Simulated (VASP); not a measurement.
# Magnetic order in a calculation of Tb

Tb, hexagonal, space group P6₃/mmc (No. 194). Collinear spins, PBE+U in VASP. Arrows show the moments; their direction in space is only a way to draw them. Thin lines mark a cell that repeats in the calculation.

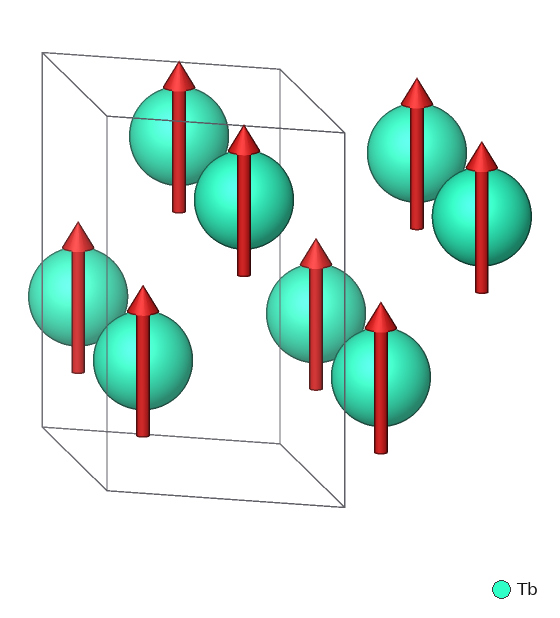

The Tb atoms carry 5.98 μB each, as VASP attributes them to the atoms. All Tb moments point the same way: the order is ferromagnetic. Whether this order is the lowest in energy takes runs of other orders to tell.

The run (VASP, SCF, PBE+U, spin-polarised, Tb, 2 atoms, k-mesh 6×6×3, cutoff 410 eV) took 2.5 min on 1 MPI rank of Intel Xeon Platinum 8124M at 3.00GHz (Skylake/Cascade Lake), shared host.
